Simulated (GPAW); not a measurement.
# The Mg K edge of MgSe

MgSe (space group F4̄3m, No. 216), a = 5.938 Å. The absorbing Mg atom has four Se at 2.57 Å as nearest neighbours. GPAW gave the spectrum, with LDA and dipole transitions into the empty bands. One of the 8 atoms of the repeated cell carries a full core hole. Each line is drawn as a Gaussian of 0.9 eV full width that widens to 3.5 eV at 25 eV.

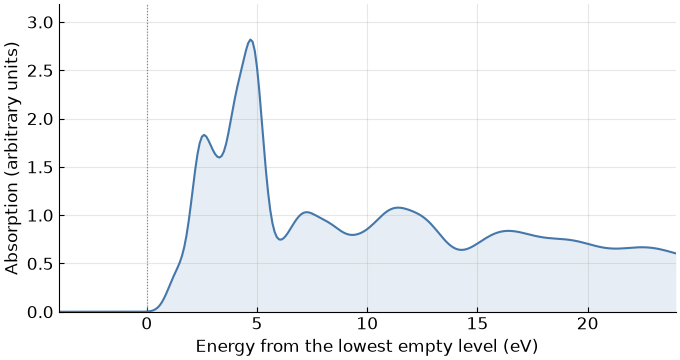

A K edge shows transitions from the 1s level into empty p states on the absorbing atom. The strongest maximum lies 4.7 eV above the lowest empty level; further maxima stand at 2.6 eV, 7.3 eV, 11.4 eV and 16.4 eV (65 %, 37 %, 38 % and 30 % of its height). The holes repeat every 5.9 Å, close enough that they may still act on each other. MgSe normally takes another structure (Fm3̄m).

Unless a measurement is named, the values are calculated.

Wall times of the underlying runs (GPAW, LDA, MgSe, cutoff 430 eV), all on 2 MPI ranks of Arm Neoverse V1, shared host:

| run | atoms | k-mesh | spectrum's k-mesh | empty bands | core hole | wall time |
| --- | --- | --- | --- | --- | --- | --- |
| SCF | 2 | 7×7×7 | – | – | – | 6.5 s |
| core-level spectrum | 8 | 3×3×3 | 4×4×4 | 127 | FCH | 1.7 min |
